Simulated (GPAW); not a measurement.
# I K edge and coordination

What changes at the I K edge between sites of different coordination?

Each spectrum comes from a core-hole supercell calculation (GPAW, LDA, full core hole (charged cell), supercells with 6.9 to 7.9 Å between holes, Gaussian full width 10.6 eV). Logs are left out.

The database entry behind the starting cell differs from later determinations by our own check (about 0.3 % short), so it need not match the best structure at ambient conditions.

### 1. The absorbers

| crystal | absorber's surroundings | first and strongest maxima up to 27 eV above its own zero, eV (height) |
| --- | --- | --- |
| AgI (F-43m) | 4 Ag at 2.80 Å (tetrahedral, site symmetry -43m) | no clear maximum |
| AgI (Fm-3m) | 6 Ag at 3.03 Å (octahedral, site symmetry m-3m) | 7.4 eV (1.09) and 24.2 eV (1.32) |
| Ag3SI (Pm-3m) | 12 Ag at 3.46 Å (cuboctahedral, site symmetry m-3m) | 20.0 eV (1.35) |

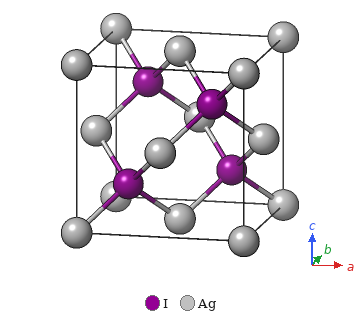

AgI (F-43m) (iodine purple, silver light grey). Bonds to atoms that aren't drawn are left out. Some periodic images of atoms are drawn too.

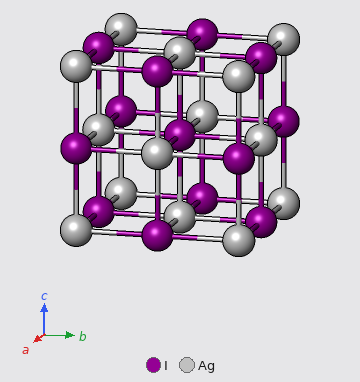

AgI (Fm-3m) (iodine purple, silver light grey). Some periodic images of atoms are drawn too.

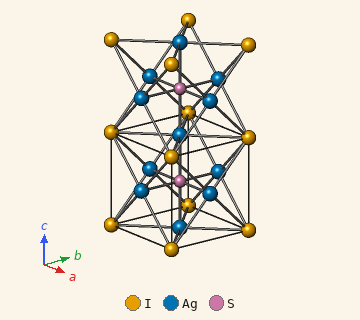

Ag3SI (Pm-3m) (iodine orange, silver blue, sulfur pink). 1×1×2 cells are drawn. Some periodic images of atoms are drawn too.

### 2. The spectra

Energy from each crystal's own zero; each curve has a mean of 1 over its first 20 eV:

```tsv
E (eV)	AgI F-43m	AgI Fm-3m	Ag3SI Pm-3m
-2.0	0.33	0.30	0.32
-0.5	0.48	0.45	0.46
1.0	0.65	0.63	0.61
2.5	0.81	0.81	0.74
4.0	0.93	0.95	0.84
5.5	1.02	1.05	0.90
7.0	1.06	1.09	0.92
8.5	1.07	1.08	0.93
10.0	1.06	1.04	0.95
11.5	1.06	1.01	1.00
13.0	1.06	1.00	1.08
14.5	1.07	1.01	1.16
16.0	1.08	1.06	1.24
17.5	1.09	1.12	1.30
19.0	1.10	1.18	1.34
20.5	1.11	1.24	1.34
22.0	1.12	1.29	1.32
23.5	1.13	1.32	1.28
25.0	1.14	1.32	1.23
26.5	1.16	1.29	1.19
28.0	1.16	1.25	1.15
29.5	1.17	1.20	1.12
31.0	1.16	1.15	1.10
```

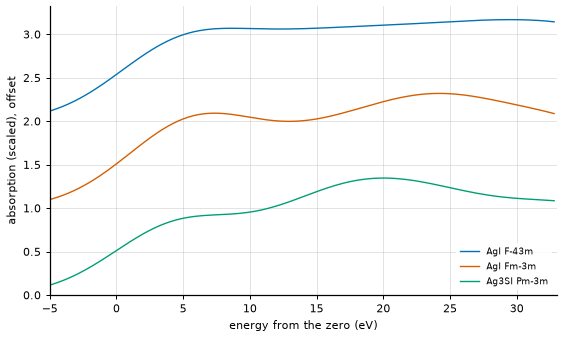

The I K edges.

### 3. Reading

After the best relative shift (up to 4 eV allowed) the most alike pair, AgI (Fm-3m) and AgI (F-43m), differs by 8 % r.m.s., the least alike, Ag3SI (Pm-3m) and AgI (F-43m), by 12 %. Between 0 and 27 eV on the axis shown, these two part most near 19.4 eV, where Ag3SI (Pm-3m) is higher by 0.2. A K edge sees empty p states on the absorber.

The script folds with a Gaussian, whereas the core hole's own line is a Lorentzian, so the onset is too steep and the first peak too high. Lifetime broadening is put in by hand, and intensities beyond about 20 eV depend on it. The structures are entries of the Crystallography Open Database, used as given.

Measured cost of this study's runs, whether or not they are used above (GPAW, LDA, cutoff 430 eV), on shared hosts:

| run | formula | atoms | k-mesh | spectrum's k-mesh | empty bands | core hole | hardware | runs | wall time |
| --- | --- | --- | --- | --- | --- | --- | --- | --- | --- |
| SCF | Ag3SI | 5 | 5×5×5 | – | – | – | 4 MPI ranks of Intel Xeon Platinum 8375C at 2.90GHz (Ice Lake) | 1 | 8.1 s |
| SCF | Ag3SI | 10 | 4×4×4 | – | – | – | 4 MPI ranks of Intel Xeon Platinum 8375C at 2.90GHz (Ice Lake) | 1 | 19 s |
| core-level spectrum | Ag3SI | 10 | 4×4×4 | 4×4×4 | 142 | FCH | 4 MPI ranks of Intel Xeon Platinum 8375C at 2.90GHz (Ice Lake) | 1 | 45 s |
| SCF | AgI | 2 | 7×7×7 | – | – | – | 4 MPI ranks of Arm Neoverse V2 | 2 | 4.5 to 5.4 s each |
| SCF | AgI | 12 | 2×2×2 | – | – | – | 4 MPI ranks of Arm Neoverse V2 | 2 | 22 s each |
| core-level spectrum | AgI | 12 | 2×2×2 | 2×2×2 | 202 | FCH | 4 MPI ranks of Arm Neoverse V2 | 1 | 2.3 min |
| SCF | AgI | 12 | 3×3×3 | – | – | – | 4 MPI ranks of Arm Neoverse V2 | 1 | 60 s |
| core-level spectrum | AgI | 12 | 3×3×3 | 3×3×3 | 244 | FCH | 4 MPI ranks of Arm Neoverse V2 | 1 | 5.4 min |

[Logs are printed without paths, hosts, clocks, repeated set-up lines and the standing remarks that a program may print on its own settings, such as how far it seeks lower states.]

[Hosts, paths, dates, database ids (printed as entryN), source tags and the programs' standing remarks are cut or masked in the printed files.]
